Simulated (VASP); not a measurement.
## GeRu2C: energy above the lowest point against volume scale, fitted and tested on a withheld row

System: GeRu2C, 2 Ru, 1 Ge and 1 C in the cell, space group R-3m. It takes the structure of COD entry 1539492, ZrC (space group 225 there), with some of its atoms replaced by other elements, volume scaled by an estimate. From the study “A VASP study of GeRu2C (LDA): structure first, properties next”.

Method: LDA; plane waves and PAW (Ru_pv, Ge_d, C); invented cell (VASP 6.6.1). Settings shared by all rows: PAW datasets (Ru_pv, Ge_d, C), PAW release LDA 64, 8×8×8 k-mesh, ENCUT 520 eV, ISMEAR 0, SIGMA 0.05 eV. The other levels ran on the cell relaxed with LDA, and without spin-orbit coupling unless named. Spin-orbit coupling is left out; it would split some degenerate bands. All values are for a static lattice at zero temperature.

The table, with one value held back:

| volume scale | energy above the lowest point (meV/atom) |
| --- | --- |
| 0.94 | 43.67 |
| 0.96 | 18.76 |
| 0.98 | ? |
| 1 | 0.00 |
| 1.02 | 4.00 |
| 1.04 | 15.65 |
| 1.06 | 34.12 |

Q: Choose a law, fit it, and give the withheld energy above the lowest point (volume scale = 0.98).

**Law.** Energy against volume follows the Birch–Murnaghan form, which is a polynomial in the Eulerian strain: third order, a cubic in t = (V/1)^(−2/3) − 1. In symbols, E = c0 + c1 t + c2 t² + c3 t³, with energy above the lowest point in meV/atom.

**Fit.** Least squares on 6 rows gives c0 = 0.007863, c1 = 9.8226, c2 = 24057.1 and c3 = 7844.54.

| volume scale | t | computed | fit | computed − fit |
| --- | --- | --- | --- | --- |
| 0.94 | 0.042113 | 43.67 | 43.673 | -0.003 |
| 0.96 | 0.027588 | 18.76 | 18.754 | 0.006 |
| 1 | 0 | 0.00 | 0.008 | -0.008 |
| 1.02 | -0.013115 | 4.00 | 3.999 | 0.001 |
| 1.04 | -0.025808 | 15.65 | 15.643 | 0.007 |
| 1.06 | -0.038101 | 34.12 | 34.123 | -0.003 |

The slope vanishes at t = -2.04e-4, so the minimum lies at V = 1 × (1 + t)^(−3/2) = 1.

Shape and fractional positions are held, so this modulus can lie above that of a cell free to relax.

**Prediction.** At volume scale = 0.98, t = 0.01356, so the law predicts 4.584 meV/atom. The computed value is 4.58 meV/atom, within one unit of its last digit of the prediction. The row lies between fitted rows, so this is an interpolation. The miss is of the size of the rounding of the printed values.

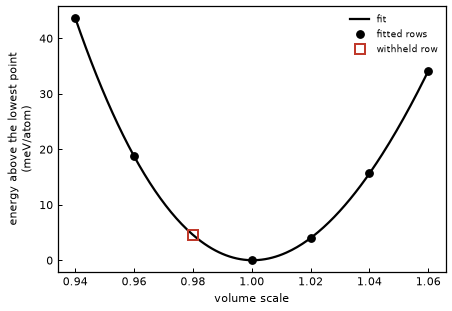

The rows, the fitted law and the withheld row.

Wall times in the study that this comes from, which may hold more runs than are used here (VASP, SCF, LDA, GeRu2C, 4 atoms, k-mesh 8×8×8, cutoff 520 eV): 7 runs, 2.4 to 3 min each, on 2 MPI ranks of Intel Xeon Platinum 8259CL at 2.50GHz (Skylake/Cascade Lake), shared host.

[Hosts, paths, dates, database ids (printed as entryN), source tags and the programs' standing remarks are cut or masked in the printed files.]

[A measured line is paired with the nearest computed mode of its activity, which favours agreement.]

[In band tables of VASP the shares of atoms and orbitals are scaled to a sum of 1 inside the atoms' spheres.]
